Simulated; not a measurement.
# The complex As_O-Ir_Al in Al2O3 (R-3c) at charge −1, part 2 of 2

How does the lattice of Al2O3 (R-3c) respond to As_O-Ir_Al at charge −1, and which states lie at the filling edge? The model is a cell of 80 host atoms with 1 O and 1 Al taken out and 1 As and 1 Ir put in.

Plane-wave PAW DFT, PBEsol; relaxation and single points of a defect supercell at fixed charge in a uniform background.

So far: The structure; Relaxing the atoms, PBEsol.

## 3. Levels and charges at this geometry

Level of this step: plane-wave PAW DFT, PBEsol; single point of a charged defect supercell on the structure relaxed with PBEsol; PAW set soft_1.

The relaxed structure is kept and the sampling changed to a 2×2×2 shifted mesh. This run also reports how far each state near the gap is spread.

The sampling is now a 2×2×2 shifted mesh.

The input, qm1.point/input.yaml:

```yaml
crystal:
  checkpoint: "../qm1.relax.run"
  host: checkpoint
total_charge: -1
basis:
  ecutwfc: 420
  xc_grid: 2
hamiltonian:
  xc: pbesol
  pseudopotentials: { kind: paw, paw: { folder: soft_1 }, xc_functional: pbe }
kpoints:
  mp_grid: { grid: [2, 2, 2], shift: [0.5, 0.5, 0.5] }
scf:
  occupations: { method: fermi_dirac, width: 0.01 }
  max_iter: 60
output:
  forces: true
  eigenvalues: true
  charged_corrections:
    epsilon: [3.29, 3.29, 3.26]
    static_epsilon: [9.66, 9.66, 11.75]
    defect_position: [0.525512, 0.35197, 0.449054]
  eigenstates: { localisation: true }
  populations: true
  band_densities: [{ bands: [v1, v1] }, { bands: [c1, c1] }]
  write_density: true
  write_potential: true
  volumetric_format: npy
  elf: true
checkpoint:
  read: "../qm1.relax.run"
  write: "../qm1.point.run"
  compress: false
  write_wavefunctions: false
  write_every: 100000
```

Started as:

```sh
dft run input.yaml --threads 4 --pin off --max-ram 7536MiB --backend cpu --events-out ev --progress --plain --runs-dir out
```

Numbers of over 12 decimals in the logs are rounded to 6 here.

The program printed:

```text
[...]
crystal.checkpoint: the structure is that of <dir>, a `relax` run, at its step 8: its result, under pbesol at a charge of -1 e; 80 atoms read, 0 with a starting moment; crystal.structure_sha256 for this input is
[...]
Crystal: 80 atoms, lattice volume = 684.717 Å³
Basis set: ecut = 420 eV, 13355 PW (Γ), exchange–correlation on 144×144×144 points (8 copies of the dense FFT grid, shifted against one another)
Bands: 284, of which v1, the nominal top of the filled ones, is band 204 counted from 1 (203 counted from 0)
Symmetry: 1 space group operations
[...]
k-points: 4 of 8 (time reversal used)
[...]
SCF iter   6: F=-59332.041184 eV  HF=-59332.041184 eV  |F-HF|=7.39e-9  |Δ(HF+E_count)|=   4.23e-9  Δρ=7.16e-7  dr2=4.02e-9  ethr=8.80e-12  ⟨swp⟩=10.8  Hψ=7748  notcnv=0
SCF 1 converged in 6 iterations: F = -59332.041184 eV  dr2 = 4.02e-9
[...]
SCF converged after 6 iterations
Free energy (F): -59332.041184 eV
[...]
Internal energy: -59332.041184 eV  (E = F + TS)
E sigma→0 (E₀):  -59332.041184 eV
Fermi energy:    12.668003 eV
[...]
--- Forces (eV/Å), atoms counted from 1 ---
  atom   1  Al    -0.00810790     0.00157120     0.01745806
  atom   2  Ir    -0.01623968     0.00435900    -0.04282921
  [... 13 atoms left out ...]
  atom  16  O      0.01875018     0.01346719     0.00717907
  [... 1 atom left out ...]
  atom  18  O      0.00265031     0.01459754     0.00284590
  [... 1 atom left out ...]
  atom  20  O     -0.00867682     0.00576301     0.02347836
  [... 5 atoms left out ...]
  atom  26  O      0.02146773     0.01245735     0.02453336
  [... 14 atoms left out ...]
  atom  41  Al    -0.01151109     0.01231865     0.01004570
  [... 5 atoms left out ...]
  atom  47  O     -0.00117165    -0.00788757     0.00168672
  [... 1 atom left out ...]
  atom  49  As    -0.03998807    -0.02194436     0.01557042
  [... 3 atoms left out ...]
  atom  53  Al     0.00047089     0.00294528    -0.00638719
  atom  54  Al    -0.00944736     0.01240724     0.00379123
  [... 26 atoms left out ...]
  max |Σ_I F_I| component: 1.07e-5 eV/Å
[...]
F Makov-Payne    = n/a  (the rows are of the electrons' constant alone; dft place-levels tells what screens the charge)
[...]
--- Band table (eV) ---
[...]
[... further k-points left out ...]
--- Löwdin populations: 80 sites ---
  site symbol       q [e]
     0     Al      1.7862
     1     Ir     16.1014
  [... 13 atoms left out ...]
    15      O      6.7907
  [... 1 atom left out ...]
    17      O      6.7270
  [... 1 atom left out ...]
    19      O      6.7273
  [... 5 atoms left out ...]
    25      O      6.7316
  [... 14 atoms left out ...]
    40     Al      1.9203
  [... 5 atoms left out ...]
    46      O      6.7168
  [... 1 atom left out ...]
    48     As     15.3780
  [... 3 atoms left out ...]
    52     Al      1.9037
    53     Al      1.8919
  [... 26 atoms left out ...]
  spilling = 0.007765 (of n_electrons = 408.000000)
--- Band densities, each state counted as filled ---
  window                                       electrons  max residual (eV)  cut levels
  bands: [v1, v1]                               2.000000             2.5e-9           0
  bands: [c1, c1]                               2.000000             2.0e-5           0
```

Run time: 60 s. Hardware: 4 threads of Arm Neoverse V2, shared host; peak memory 3.8 GiB.

Under PBEsol at a 2×2×2 shifted mesh the largest force component on this structure is 0.04 eV/Å.

From eigenstates.tsv, first k-point; energies on the run's zero. The participation number counts the atoms that a state is spread over, of 80; bands count from 0.

```csv
spin,band,energy (eV),occupation,participation,largest share on,share
both,198,9.325,2.00,7.6,Ir2,0.26
both,199,9.593,2.00,5.1,Ir2,0.40
both,200,9.949,2.00,5.6,Ir2,0.34
both,201,10.262,2.00,2.4,Ir2,0.63
both,202,11.071,2.00,6.6,Ir2,0.26
both,203,11.653,2.00,5.6,As49,0.37
both,204,13.689,0.00,2.9,Ir2,0.56
both,205,14.401,0.00,23.4,Ir2,0.17
both,206,14.784,0.00,13.3,Ir2,0.23
both,207,15.972,0.00,72.9,O25,0.03
both,208,16.729,0.00,34.9,Al54,0.07
```

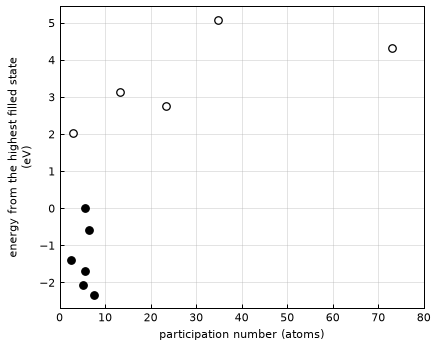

States next to the filling edge at the first k-point: energy against spread. Filled marks are occupied, open marks empty.

Under PBEsol at the first k-point of a 2×2×2 shifted mesh, the highest filled state is spread over 6 of 80 atoms, and the lowest empty one, 2.04 eV above it, is spread over 3 of 80 atoms.

Valence electrons by atom (Löwdin), nearest atoms first, with the excess over far atoms of the same element, which can also hold differences between inequivalent host sites (the log counts sites from 0):

```csv
atom,distance from the centre (Å),electrons,excess
As49,0.96,15.378,-
Ir2,1.23,16.101,-
O18,2.27,6.727,-0.054
O47,2.37,6.717,-0.064
Al53,2.37,1.904,0.152
O20,2.38,6.727,-0.054
O26,2.40,6.732,-0.049
Al41,2.82,1.920,0.169
```

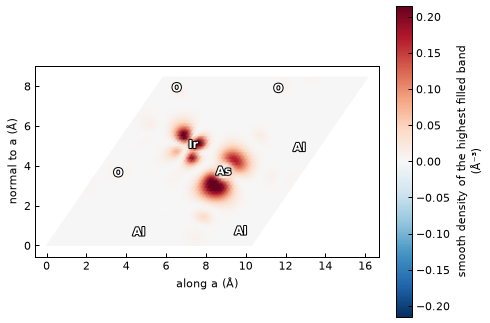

Smooth density of the highest filled band in the ab plane at fractional z = 0.449, through the centre, with atoms of Ir and O and Al and As within 0.45 Å of it.

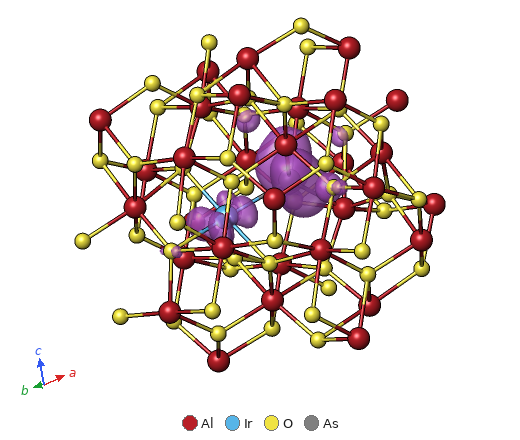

Surface of smooth density of the highest filled band = 0.071 Å⁻³, which holds about 50 % of the integral of its size. Atoms within 5.5 Å of the centre are drawn.

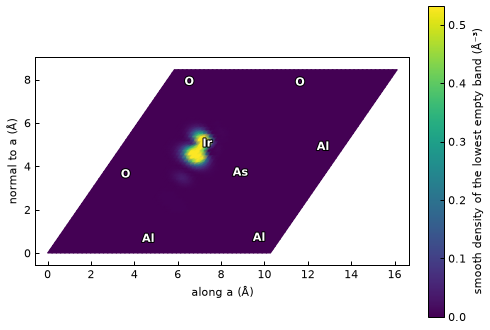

Smooth density of the lowest empty band in the ab plane at fractional z = 0.449, through the centre, with atoms of Ir and O and Al and As within 0.45 Å of it.

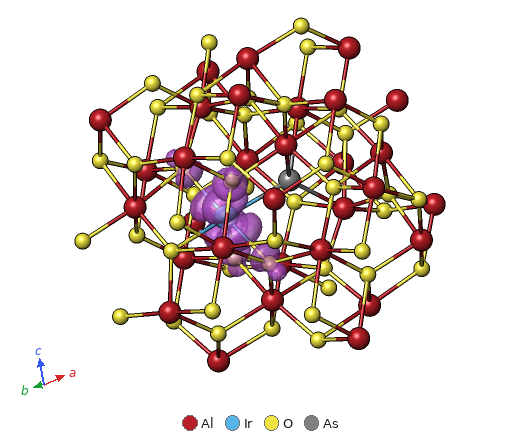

Surface of smooth density of the lowest empty band = 0.076 Å⁻³, which holds about 70 % of the integral of its size. Atoms within 5.5 Å of the centre are drawn.

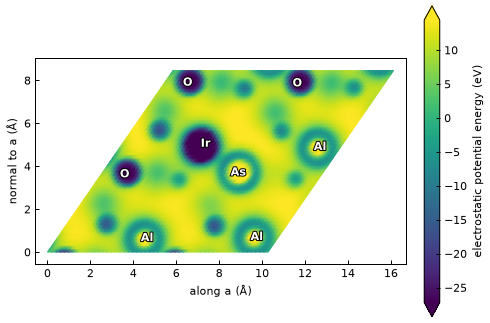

Electrostatic potential energy in the ab plane at fractional z = 0.449, through the centre, with atoms of Ir and O and Al and As within 0.45 Å of it. With pseudopotentials it is smooth inside the atoms' cores, unlike the true potential.

From the caveats of place-levels on the PBEsol run of this state at a 2×2×2 shifted mesh, each cut to its opening words:

- charge −1: its displacements don't fall off away from the defect: farther atoms stand 0.04 Å off the host's places

## 4. What came out

- charge: −1
- total moment: none, the run has no spin polarisation
- energy gained in the first finished relaxation of this state as set up: 12.96 eV, from the randomly displaced start
- largest displacement from the ideal sites: 0.44 Å
- atoms nearest to the centre: As 0.96, Ir 1.23, O 2.27, O 2.37, Al 2.37, O 2.38, O 2.40 Å
- correction by place-levels, image charge and alignment (PBEsol): -0.41 eV
- highest filled state at the first k-point: spread over 6 of 80 atoms
- lowest empty state at the first k-point: 2.04 eV above it, spread over 3 of 80 atoms

What this shows: At charge −1 the cell relaxes by 12.96 eV from its start (a figure that depends in part on that start) in its first finished relaxation; after the last one (PBEsol) atoms stand up to 0.44 Å from the ideal sites; at the first k-point the highest filled state is spread over 6 of 80 atoms and the lowest empty one lies 2.04 eV above it. place-levels (PBEsol) holds charge −1 at 0 μB, and puts (0/−1) at 3.80 eV above the valence top, with a gap of 6.04 eV. The energy fell by 12.956 eV from the randomly displaced start; against the sites as typed, O25 ends farthest off, by 0.44 Å. Against a neutral run at the same places, place-levels reads the difference in charge as narrow (1.32 Å where it is widest against the cell, wide from 1.36 Å); the carrier so read can be that of either run. What this leaves open: PBEsol makes the gap too small and tends to spread out bound carriers; spin–orbit coupling, which can matter with heavy atoms, is left out.

[Logs are printed without paths, hosts, clocks, repeated set-up lines and the standing remarks that a program may print on its own settings, such as how far it seeks lower states.]

[Hosts, paths, dates, database ids (printed as entryN), source tags and the programs' standing remarks are cut or masked in the printed files.]

[A defect's name tells the site on which it was built; relaxed atoms can leave that site.]

[For some hosts the program warned that the k-mesh of the response run may be too coarse for force constants and the static dielectric constant; such warnings are not shown here.]
